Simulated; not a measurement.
# KTaO3 (Pm-3m): Ta_i (6-fold void), q = 0

Aim: the structure, spin and electronic states of Ta_i (6-fold void) in KTaO3 (Pm-3m) with charge 0. The model is a cell of 40 host atoms with 1 Ta put in.

Main program and level: unnamed code; plane-wave PAW DFT, LDA, PBEsol and r2SCAN; relaxation and single points of a defect supercell.

### Step 1. Set-up

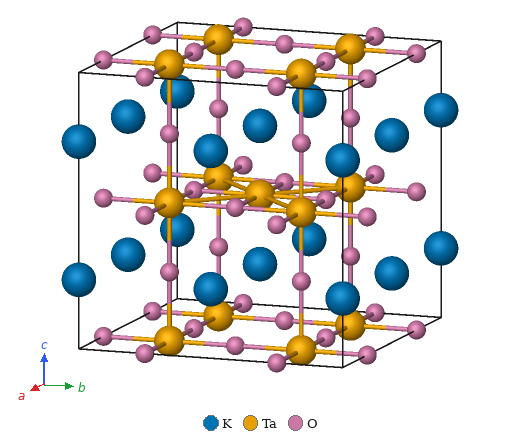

The cell as given, slightly off an axis (potassium blue, tantalum orange, oxygen pink). Some periodic images of atoms are drawn too.

The cell holds 41 atoms: 8 K, 9 Ta and 24 O. Cell: a = 7.904 Å, b = 7.904 Å, c = 7.904 Å, α = 90.0°, β = 90.0°, γ = 90.0°. It derives from KTaO3 (space group Pm-3m). Nearest the centre at fractional (0.250, 0.250, 1.000): Ta41 at 0.00 Å, K1 at 1.98 Å, K6 at 1.98 Å, O3 at 1.98 Å, O15 at 1.98 Å, O23 at 1.98 Å, O5 at 1.98 Å, Ta12 at 2.79 Å.

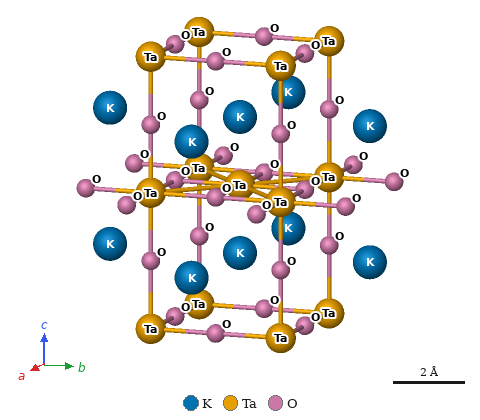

The atoms within 5 Å of the centre.

Coordinates:

```xyz
41
Lattice="7.9040 0.0000 0.0000 0.0000 7.9040 0.0000 0.0000 0.0000 7.9040" Properties=species:S:1:pos:R:3 pbc="T T T"
K     1.9760    1.9760    1.9760
Ta    0.0000    0.0000    0.0000
O     0.0000    1.9760    0.0000
O     0.0000    0.0000    1.9760
O     1.9760    0.0000    0.0000
K     1.9760    1.9760    5.9280
Ta    0.0000    0.0000    3.9520
O     0.0000    1.9760    3.9520
O     0.0000    0.0000    5.9280
O     1.9760    0.0000    3.9520
K     1.9760    5.9280    1.9760
Ta    0.0000    3.9520    0.0000
O     0.0000    5.9280    0.0000
O     0.0000    3.9520    1.9760
O     1.9760    3.9520    0.0000
K     1.9760    5.9280    5.9280
Ta    0.0000    3.9520    3.9520
O     0.0000    5.9280    3.9520
O     0.0000    3.9520    5.9280
O     1.9760    3.9520    3.9520
K     5.9280    1.9760    1.9760
Ta    3.9520    0.0000    0.0000
O     3.9520    1.9760    0.0000
O     3.9520    0.0000    1.9760
O     5.9280    0.0000    0.0000
K     5.9280    1.9760    5.9280
Ta    3.9520    0.0000    3.9520
O     3.9520    1.9760    3.9520
O     3.9520    0.0000    5.9280
O     5.9280    0.0000    3.9520
K     5.9280    5.9280    1.9760
Ta    3.9520    3.9520    0.0000
O     3.9520    5.9280    0.0000
O     3.9520    3.9520    1.9760
O     5.9280    3.9520    0.0000
K     5.9280    5.9280    5.9280
Ta    3.9520    3.9520    3.9520
O     3.9520    5.9280    3.9520
O     3.9520    3.9520    5.9280
O     5.9280    3.9520    3.9520
Ta    1.9760    1.9760    7.9040
```

Screening for the image-charge correction: ε∞ = 5.45, ε0 = 231.95, computed on the host (DFPT, LDA).

The cell's shortest repeat is 7.9 Å.

The total moment is held at 1 μB.

### Step 2. Relaxation, LDA

Random displacements of about 0.03 Å break the site symmetry at the start, so that the relaxation can reach a distorted minimum if there is one. Forces are taken at one point at (¼, ¼, ¼). The electron count is odd, so at least one spin is unpaired; this run locks the moment at 1 μB.

Contents of q0_M1.relax/input.yaml:

```yaml
crystal:
  lattice:
    - [3.95197806, 0.0, 0.0]
    - [0.0, 3.95197806, 0.0]
    - [0.0, 0.0, 3.95197806]
  atoms:
    - { symbol: K, position: [0.5, 0.5, 0.5] }
    - { symbol: Ta, position: [0.0, 0.0, 0.0] }
    - { symbol: O, position: [0.0, 0.5, 0.0] }
    - { symbol: O, position: [0.0, 0.0, 0.5] }
    - { symbol: O, position: [0.5, 0.0, 0.0] }
  supercell: [2, 2, 2]
  defects: [{ interstitial: { symbol: Ta, position: [0.25, 0.25, 1.0] } }]
basis:
  ecutwfc: 420
  xc_grid: 2
hamiltonian:
  xc: lda
kpoints:
  mp_grid: { grid: [1, 1, 1], shift: [0.25, 0.25, 0.25] }
magnetization:
  spin_polarized: true
  initial_magnetization: 1
  spin_locking: { lock_magnetization: hard }
scf:
  occupations: { method: fixed }
  max_iter: 100
output:
  forces: true
  charged_corrections: { epsilon: 5.45, static_epsilon: 231.95 }
relax:
  f_tol: 0.01
  max_steps: 80
  random_displacement: { amplitude: 0.03, seed: 8200 }
checkpoint:
  write: "../q0_M1.relax.run"
  compress: false
  write_wavefunctions: true
  write_every: 100000
```

The run is started by

```sh
$ dft run input.yaml --threads 4 --pin off --max-ram 6594MiB --backend cpu --events-out ev --progress --plain --runs-dir out
```

Numbers of over 12 decimals in the logs are rounded to 6 here.

Log:

```text
[... repeated set-up lines and file paths are left out, and long positions are rounded to six places ...]
Engine: dft, x86_64-unknown-linux-gnu
Pseudopotentials: kind: paw
Pseudopotential: K, paw, valence charge 9, recommended cutoff 420 eV (normal), K.paw
Pseudopotential: Ta, paw, valence charge 13, recommended cutoff 420 eV (normal), Ta.paw
Pseudopotential: O, paw, valence charge 6, recommended cutoff 420 eV (normal), O.paw
Functional definition: SPW92
  exchange = slater_x
  correlation = pw_c
Crystal: 41 atoms, lattice volume = 493.780 Å³
Basis set: ecut = 420 eV, 9771 PW (Γ), exchange–correlation on 108×108×108 points (8 copies of the dense FFT grid, shifted against one another)
Bands: 208, of which v1, the nominal top of the filled ones, is band 167 counted from 1 (166 counted from 0)
Symmetry: 1 space group operations
k-points: 1
Non-local potential: K, projectors of the file, l = 0: 3, l = 1: 2, l = 2: 2
Non-local potential: Ta, projectors of the file, l = 0: 3, l = 1: 2, l = 2: 2, l = 3: 1
Non-local potential: O, projectors of the file, l = 0: 2, l = 1: 2, l = 2: 1
PAW form: soft (Blöchl's): semilocal exchange-correlation on the pseudo side does not see the compensation charge
PAW frozen core: K, regenerated for the run's functional, and the local potential with it (the file was generated under x = pbe(κ = 0.804, μ = 0.219515), c = pbe(β = 0.066725))
PAW frozen core: Ta, regenerated for the run's functional, and the local potential with it (the file was generated under x = pbe(κ = 0.804, μ = 0.219515), c = pbe(β = 0.066725))
PAW frozen core: O, regenerated for the run's functional, and the local potential with it (the file was generated under x = pbe(κ = 0.804, μ = 0.219515), c = pbe(β = 0.066725))
PAW one-centre angular grid: K, 110 points (default); XC on 64 Gauss nodes
PAW one-centre angular grid: Ta, 590 points (default); XC on 64 Gauss nodes
PAW one-centre angular grid: O, 110 points (default); XC on 64 Gauss nodes
Initial density: superposition of atomic densities (chi_scale 0.1, normalization cell, long waves kept (reshape's long-wave potential 0.22 eV rms))
Starting moments: Σ|m| = 1 μB on 41 of 41 sites
Initial wavefunctions: pseudopotential atomic-orbital guess
Functional: x = slater, c = lda
SCF iter   1: F=—  HF=-112496.016380 eV  |F-HF|=—  |Δ(HF+E_count)|=         —  Δρ=4.57e-2 (↑4.24e-2 ↓4.57e-2)  dr2=9.58e1  dr2_m=1.74e-1  M=1.000 μB ∫|m|=1.072 μB  β_m=0.30  ethr=3.10e-3  ⟨swp⟩=5.0  Hψ=1404  notcnv=0  defer=70
preconditioner: auto → Resta (q_TF=auto, 2.555 Å⁻¹)  ε∞=4.8  [insulator: Δε(μ)=0.311 eV  Ē_g=13.432 eV  n_scr=146 (ndim 8)  ℏωp=26.2 eV  f_vac=0.000  ε∞_Penn≈4.8]
spin=Collinear: Resta preconditioning applied to the charge; magnetization (m = ρ↑ − ρ↓) channel mixes plain (no charge-response kernel on spin).
SCF iter   2: F=—  HF=-112482.052649 eV  |F-HF|=—  |Δ(HF+E_count)|=    1.40e1  Δρ=2.35e-2 (↑2.35e-2 ↓2.29e-2)  dr2=1.69e1  dr2_m=1.26e-1  M=1.000 μB ∫|m|=1.080 μB  β_m=0.40  ethr=3.10e-3  ⟨swp⟩=4.0  Hψ=816  notcnv=0  defer=72
SCF iter   3: F=—  HF=-112479.020548 eV  |F-HF|=—  |Δ(HF+E_count)|=    3.03e0  Δρ=1.34e-2 (↑1.06e-2 ↓1.34e-2)  dr2=2.17e0  dr2_m=7.60e-2  M=1.000 μB ∫|m|=1.057 μB  β_m=0.45  ethr=3.10e-3  ⟨swp⟩=2.5  Hψ=655  notcnv=0  defer=76
SCF iter   4: F=—  HF=-112478.689543 eV  |F-HF|=—  |Δ(HF+E_count)|=   3.31e-1  Δρ=8.47e-3 (↑5.93e-3 ↓8.47e-3)  dr2=7.89e-1  dr2_m=4.01e-2  M=1.000 μB ∫|m|=1.051 μB  β_m=0.54  ethr=6.52e-4  ⟨swp⟩=3.0  Hψ=741  notcnv=0  defer=78
SCF iter   5: F=—  HF=-112478.568658 eV  |F-HF|=—  |Δ(HF+E_count)|=   1.21e-1  Δρ=8.09e-3 (↑2.92e-3 ↓8.09e-3)  dr2=4.31e-1  dr2_m=5.11e-2  M=1.000 μB ∫|m|=1.076 μB  β_m=0.47  ethr=2.37e-4  ⟨swp⟩=2.0  Hψ=637  notcnv=0  defer=79
SCF iter   6: F=—  HF=-112478.533565 eV  |F-HF|=—  |Δ(HF+E_count)|=   3.51e-2  Δρ=3.64e-3 (↑1.26e-3 ↓3.64e-3)  dr2=7.35e-2  dr2_m=1.25e-2  M=1.000 μB ∫|m|=1.077 μB  β_m=0.54  ethr=1.29e-4  ⟨swp⟩=2.0  Hψ=596  notcnv=0  defer=79
SCF iter   7: F=—  HF=-112478.527660 eV  |F-HF|=—  |Δ(HF+E_count)|=   5.90e-3  Δρ=2.37e-3 (↑6.12e-4 ↓2.37e-3)  dr2=2.68e-2  dr2_m=6.02e-3  M=1.000 μB ∫|m|=1.078 μB  β_m=0.70  ethr=2.21e-5  ⟨swp⟩=2.0  Hψ=509  notcnv=0  defer=79
SCF iter   8: F=—  HF=-112478.526368 eV  |F-HF|=—  |Δ(HF+E_count)|=   1.29e-3  Δρ=9.88e-4 (↑2.96e-4 ↓9.88e-4)  dr2=5.46e-3  dr2_m=1.07e-3  M=1.000 μB ∫|m|=1.079 μB  β_m=0.70  ethr=8.06e-6  ⟨swp⟩=2.0  Hψ=583  notcnv=0  defer=79
SCF iter   9: F=—  HF=-112478.525978 eV  |F-HF|=—  |Δ(HF+E_count)|=   3.89e-4  Δρ=4.84e-4 (↑1.14e-4 ↓4.84e-4)  dr2=8.72e-4  dr2_m=2.97e-4  M=1.000 μB ∫|m|=1.079 μB  β_m=0.76  ethr=1.64e-6  ⟨swp⟩=2.0  Hψ=628  notcnv=0  defer=76
SCF iter  10: F=—  HF=-112478.527060 eV  |F-HF|=—  |Δ(HF+E_count)|=   1.08e-3  Δρ=9.50e-5 (↑8.43e-5 ↓9.50e-5)  dr2=8.66e-5  dr2_m=1.08e-5  M=1.000 μB ∫|m|=1.078 μB  β_m=0.76  ethr=2.62e-7  ⟨swp⟩=2.0  Hψ=698  notcnv=0  defer=73
SCF iter  11: F=—  HF=-112478.527053 eV  |F-HF|=—  |Δ(HF+E_count)|=   6.70e-6  Δρ=5.20e-5 (↑3.63e-5 ↓5.20e-5)  dr2=3.56e-5  dr2_m=1.85e-6  M=1.000 μB ∫|m|=1.078 μB  β_m=0.70  ethr=2.60e-8  ⟨swp⟩=2.0  Hψ=627  notcnv=0  defer=73
SCF iter  12: F=—  HF=-112478.527049 eV  |F-HF|=—  |Δ(HF+E_count)|=   3.59e-6  Δρ=4.50e-5 (↑1.31e-5 ↓4.50e-5)  dr2=1.06e-5  dr2_m=2.36e-6  M=1.000 μB ∫|m|=1.077 μB  β_m=0.63  ethr=1.07e-8  ⟨swp⟩=2.0  Hψ=606  notcnv=0  defer=73
SCF iter  13: F=—  HF=-112478.527049 eV  |F-HF|=—  |Δ(HF+E_count)|=   6.10e-7  Δρ=2.74e-5 (↑5.87e-6 ↓2.74e-5)  dr2=2.81e-6  dr2_m=8.82e-7  M=1.000 μB ∫|m|=1.077 μB  β_m=0.81  ethr=3.19e-9  ⟨swp⟩=2.0  Hψ=579  notcnv=0  defer=73
SCF iter  14: F=-112478.527048 eV  HF=-112478.527049 eV  |F-HF|=3.90e-7  |Δ(HF+E_count)|=   4.30e-8  Δρ=5.67e-6 (↑5.13e-6 ↓5.67e-6)  dr2=4.65e-7  dr2_m=8.18e-9  M=1.000 μB ∫|m|=1.077 μB  ethr=7.51e-10  ⟨swp⟩=3.5  Hψ=1077  notcnv=0
SCF 1 converged in 14 iterations: F = -112478.527048 eV  dr2 = 4.65e-7
  greatest PAW one-centre occupation: 1.000 electrons in one spin orbital (limit 2), on the Ta atom at site 6 (counted from 0), in its partial waves of l = 0
relax step   1: F+E_penalty+E_count = -112478.52704827 eV  Δ(F+E_penalty+E_count) = +0.000e0 eV  max|allowed force component| = 1.363e1 eV/Å  Δτ_max = 0.0000 Å  (14 SCF iters, dr2 threshold 2.50e-6 eV, accepted)
[... the SCF cycles and remarks between the steps are left out from here to the last step ...]
relax step   2: F+E_penalty+E_count = -112482.58586631 eV  Δ(F+E_penalty+E_count) = -4.059e0 eV  max|allowed force component| = 4.435e0 eV/Å  Δτ_max = 0.1950 Å  (8 SCF iters, dr2 threshold 1.00e-4 eV, accepted)
relax step   3: F+E_penalty+E_count = -112483.80135566 eV  Δ(F+E_penalty+E_count) = -1.215e0 eV  max|allowed force component| = 1.821e0 eV/Å  Δτ_max = 0.2000 Å  (7 SCF iters, dr2 threshold 1.00e-4 eV, accepted)
relax step   4: F+E_penalty+E_count = -112484.10557150 eV  Δ(F+E_penalty+E_count) = -3.042e-1 eV  max|allowed force component| = 2.214e-1 eV/Å  Δτ_max = 0.1105 Å  (9 SCF iters, dr2 threshold 1.00e-4 eV, accepted)
relax step   5: F+E_penalty+E_count = -112484.10773794 eV  Δ(F+E_penalty+E_count) = -2.166e-3 eV  max|allowed force component| = 4.462e-1 eV/Å  Δτ_max = 0.0615 Å  (11 SCF iters, dr2 threshold 3.06e-6 eV, accepted)
relax step   6: F+E_penalty+E_count = -112484.13767326 eV  Δ(F+E_penalty+E_count) = -2.994e-2 eV  max|allowed force component| = 1.091e-1 eV/Å  Δτ_max = 0.0390 Å  (8 SCF iters, dr2 threshold 1.24e-5 eV, accepted)
relax step   7: F+E_penalty+E_count = -112484.13876593 eV  Δ(F+E_penalty+E_count) = -1.093e-3 eV  max|allowed force component| = 4.578e-2 eV/Å  Δτ_max = 0.0036 Å  (7 SCF iters, dr2 threshold 7.43e-7 eV, accepted)
relax step   8: F+E_penalty+E_count = -112484.13947334 eV  Δ(F+E_penalty+E_count) = -7.074e-4 eV  max|allowed force component| = 2.218e-2 eV/Å  Δτ_max = 0.0051 Å  (8 SCF iters, dr2 threshold 1.31e-7 eV, accepted)
relax step   9: F+E_penalty+E_count = -112484.13960893 eV  Δ(F+E_penalty+E_count) = -1.356e-4 eV  max|allowed force component| = 1.091e-2 eV/Å  Δτ_max = 0.0016 Å  (7 SCF iters, accepted)
SCF iter   1: F=—  HF=-112484.138569 eV  |F-HF|=—  |Δ(HF+E_count)|=         —  Δρ=6.24e-5 (↑5.61e-5 ↓6.24e-5)  dr2=7.54e-5  dr2_m=7.98e-7  M=1.000 μB ∫|m|=1.115 μB  β_m=0.30  ethr=2.86e-7  ⟨swp⟩=5.0  Hψ=807  notcnv=0  defer=78
SCF iter   2: F=—  HF=-112484.139669 eV  |F-HF|=—  |Δ(HF+E_count)|=   1.10e-3  Δρ=4.01e-5 (↑3.53e-5 ↓4.01e-5)  dr2=2.47e-5  dr2_m=4.17e-7  M=1.000 μB ∫|m|=1.115 μB  β_m=0.50  ethr=2.27e-8  ⟨swp⟩=1.0  Hψ=446  notcnv=0  defer=68
SCF iter   3: F=—  HF=-112484.139662 eV  |F-HF|=—  |Δ(HF+E_count)|=   7.19e-6  Δρ=1.30e-5 (↑1.16e-5 ↓1.30e-5)  dr2=3.53e-6  dr2_m=7.61e-8  M=1.000 μB ∫|m|=1.115 μB  β_m=0.51  ethr=7.41e-9  ⟨swp⟩=2.0  Hψ=658  notcnv=0  defer=68
SCF iter   4: F=—  HF=-112484.139661 eV  |F-HF|=—  |Δ(HF+E_count)|=   6.08e-7  Δρ=4.71e-6 (↑4.71e-6 ↓4.69e-6)  dr2=4.51e-7  dr2_m=1.76e-8  M=1.000 μB ∫|m|=1.115 μB  β_m=0.55  ethr=1.06e-9  ⟨swp⟩=2.0  Hψ=543  notcnv=0  defer=68
iter 5 did not close the SCF: its close was put off for a magnetic moment that had not settled (scf_convergence_deferred on its scf_iter line)
SCF iter   5: F=-112484.139661 eV  HF=-112484.139661 eV  |F-HF|=3.13e-8  |Δ(HF+E_count)|=   5.73e-8  Δρ=2.07e-6 (↑2.07e-6 ↓1.99e-6)  dr2=6.37e-8  dr2_m=3.91e-9  M=1.000 μB ∫|m|=1.115 μB  β_m=0.65  ethr=3.00e-11  ⟨swp⟩=4.0  Hψ=1135  notcnv=0
iter 6 did not close the SCF: its close was put off for a magnetic moment that had not settled (scf_convergence_deferred on its scf_iter line)
SCF iter   6: F=-112484.139661 eV  HF=-112484.139661 eV  |F-HF|=1.32e-8  |Δ(HF+E_count)|=   6.52e-9  Δρ=1.02e-6 (↑9.12e-7 ↓1.02e-6)  dr2=1.80e-8  dr2_m=6.12e-10  M=1.000 μB ∫|m|=1.115 μB  β_m=0.61  ethr=1.91e-11  ⟨swp⟩=2.0  Hψ=1089  notcnv=0
SCF iter   7: F=-112484.139661 eV  HF=-112484.139661 eV  |F-HF|=2.04e-10  |Δ(HF+E_count)|=   2.65e-9  Δρ=2.88e-7 (↑2.85e-7 ↓2.88e-7)  dr2=1.05e-9  dr2_m=5.94e-11  M=1.000 μB ∫|m|=1.115 μB  ethr=5.40e-12  ⟨swp⟩=1.0  Hψ=921  notcnv=0
SCF 10 converged in 7 iterations: F = -112484.139661 eV  dr2 = 1.05e-9
relax step  10: F+E_penalty+E_count = -112484.13966110 eV  Δ(F+E_penalty+E_count) = -5.216e-5 eV  max|allowed force component| = 9.825e-3 eV/Å  Δτ_max = 0.0011 Å  (7 SCF iters, accepted)
NSCF: frozen V_eff on 1 k-points
the band table was solved once a step of the walk had ended and its energy, with any forces and stress, was formed, with the checks that follow a solve (1872 applications of the Hamiltonian). They found nothing against the state; [...]
SCF converged after 7 iterations
Stability checked in part: among states of this total moment the steps that led to this state did not find it unstable. No probe was made; neither looks for a lower state of another moment (fixed_total_moment; see scf.lower_state_search)
Magnetization: 1.0000 μB (167.0000 up, 166.0000 down)
Absolute magnetization: 1.1222 μB (∫|ρ↑−ρ↓|, with the PAW one-centre terms)
Spin contamination: 0.0092 ħ² per cell (⟨S²⟩ above its minimum at these occupations)
Per-site moments (μB) at R_I (Å): [(0.017630, 0.985496), (0.00905663, 0.806442), (0.024584, 0.828508), [... 38 left out ...]
Free energy (F): -112484.139661 eV
Harris-Foulkes:  -112484.139661 eV  (|F-HF|=2.04e-10)
Internal energy: -112484.139661 eV  (E = F + TS)
E sigma→0 (E₀):  -112484.139661 eV
Fermi energy:    12.117848 (↑ 11.987994, ↓ 12.117848) eV
--- Per-component energies (eV) ---
  E_band       = -1926.046162
  E_kinetic    = 9558.791854
  E_local      = -18055.599339  (includes V_loc(G=0)·N_el)
  E_nonlocal   = 1510.785828
  E_hartree    = 6334.938887
  E_xc         = -4774.029255
  E_vxc        = -5406.508405  (∫ρ·V_xc dr)
  E_paw        = -82824.599437  (= ΣΔE_a)
  E_vpaw       = -2203.454254  (= ΣTr[D̂ρ^β])
  E_aug_tail   = 0.060350  (compensation charges beyond the density's cutoff)
  E_ewald      = -24241.204789
  E_core_change = 6.716240  (= ΣΔE_core)
  E_smearing   = -0.000000  (= −TS)
  E_closure    = -0.000000  (closes the sum)
  Σ components = -112484.139661   (vs F -112484.139661, Δ=0.00e0)
--- Forces (eV/Å), atoms counted from 1 ---
  atom   1  K     -0.00027188    -0.00180905     0.00280086
  atom   2  Ta    -0.00117541    -0.00610668    -0.00545593
  atom   3  O     -0.00271906     0.00246588     0.00121667
  [... 1 atom left out ...]
  atom   5  O      0.00410899     0.00209135    -0.00020908
  atom   6  K     -0.00153698    -0.00023174    -0.00283053
  [... 5 atoms left out ...]
  atom  12  Ta    -0.00131097    -0.00095635    -0.00159095
  [... 2 atoms left out ...]
  atom  15  O     -0.00226502     0.00092472    -0.00026096
  [... 6 atoms left out ...]
  atom  22  Ta    -0.00648856     0.00600158     0.00560193
  atom  23  O     -0.00023279    -0.00409105    -0.00136500
  [... 8 atoms left out ...]
  atom  32  Ta     0.00982492     0.00219557     0.00615818
  [... 8 atoms left out ...]
  atom  41  Ta     0.00304457    -0.00462251     0.00035668
  max |Σ_I F_I| component: 8.66e-6 eV/Å
--- Band table (eV) ---
  k-point 0 ↑: bands = ["-57.3843", "-57.3841", "-57.3834", "-57.3828", [... 200 left out ...] "18.3596", "18.4585", "18.4919", "18.5824"]
  k-point 0 ↓: bands = ["-57.3810", "-57.3807", "-57.3805", "-57.3799", [... 200 left out ...] "18.4037", "18.4742", "18.5021", "18.6230"]
--- Relaxed structure (10 steps of the walk, 10 accepted, 0 SCFs on fresh bases) ---
  F+E_penalty+E_count = -112484.13966110 eV   max|allowed force component| = 9.825e-3 eV/Å
  atoms:
    - { symbol: K, position: [0.252410, 0.251895, 0.301672] }
    - { symbol: Ta, position: [0.000107, -0.000445, -0.001089] }
    - { symbol: O, position: [-0.017437, 0.253593, -0.004597] }
    [... 1 atom left out ...]
    - { symbol: O, position: [0.254131, -0.018071, -0.004541] }
    - { symbol: K, position: [0.247655, 0.246965, 0.697184] }
    [... 5 atoms left out ...]
    - { symbol: Ta, position: [-0.008177, 0.507505, -0.000554] }
    [... 2 atoms left out ...]
    - { symbol: O, position: [0.245719, 0.516890, 0.003354] }
    [... 6 atoms left out ...]
    - { symbol: Ta, position: [0.508052, -0.008734, -0.000657] }
    - { symbol: O, position: [0.517336, 0.245190, 0.003404] }
    [... 8 atoms left out ...]
    - { symbol: Ta, position: [0.499728, 0.499217, -4.8083568852930825e-5] }
    [... 8 atoms left out ...]
    - { symbol: Ta, position: [0.249936, 0.249426, -0.000572] }
```

The job ended after 91 s (4 threads of Intel Xeon Platinum 8488C (Sapphire Rapids), shared host; peak memory 1.4 GiB).

(Continued in part 2 of 3.)

[Logs are printed without paths, hosts, clocks, repeated set-up lines and the standing remarks that a program may print on its own settings, such as how far it seeks lower states.]

[Hosts, paths, dates, database ids (printed as entryN), source tags and the programs' standing remarks are cut or masked in the printed files.]

[A defect's name tells the site on which it was built; relaxed atoms can leave that site.]

[For some hosts the program warned that the k-mesh of the response run may be too coarse for force constants and the static dielectric constant; such warnings are not shown here.]
